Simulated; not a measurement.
# Br_i in LaBr₃: formation energy and charge states

A Br interstitial, placed in a void with 4 neighbours (Br_i) in LaBr₃ (P6₃/m), in a supercell of 72 atoms. The total energies were computed with r²SCAN, at geometries from PBEsol. Formation energies are given with chemical potentials of the pure elements. For Br this is the Br-rich limit, where the defect costs the least; under La-rich conditions every energy is 3.06 eV higher. Each straight piece belongs to one charge state, whose charge is the slope; dots mark the transition levels.

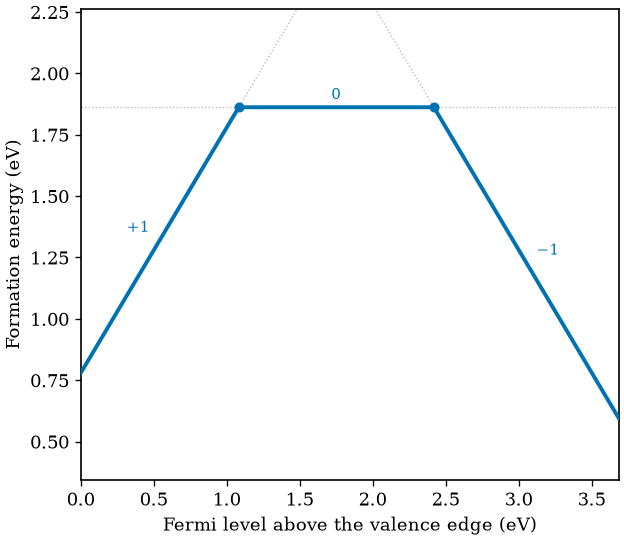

From the valence edge to the conduction edge the lowest charge state goes +1 → 0 → −1. The transition levels are ε(+1/0) = 1.08 eV and ε(0/−1) = 2.42 eV above the valence edge.

Charge states from +1 to −1 were run. Only this site was run; in some charge states another one may be lower. The corrections for finite cell size reach 0.27 eV. The gap is 3.69 eV in r²SCAN, as a rule still less than the measured one. The host's structure is taken as given; whether LaBr₃ has it at room conditions isn't tested.

Measured cost of this study's runs, whether or not they are used above, all on 8 threads of Arm Neoverse V1, shared host:

| run | level | formula | atoms | charge | k-mesh | cutoff | wall time |
| --- | --- | --- | --- | --- | --- | --- | --- |
| SCF | r2SCAN | La18Br55 | 73 | -1 | 1×1×1 | 500 eV | 2.2 min |
| SCF | r2SCAN, spin-polarised | La18Br55 | 73 | 0 | 1×1×1 | 500 eV | 5.1 min |
| SCF | r2SCAN | La18Br55 | 73 | +1 | 1×1×1 | 500 eV | 2.7 min |
| SCF | r2SCAN | LaBr3 | 72 | 0 | 1×1×1 | 500 eV | 71 s |
| SCF and bands | r2SCAN | LaBr3 | 8 | 0 | 4×4×6 | 500 eV | 18 s |
| place-levels (post-processing) | r2SCAN | La18Br55 | 73 | 0 | – | – | 0.25 s |

Each time is that of one step. Some steps read the files of earlier runs, which need not all be listed here.
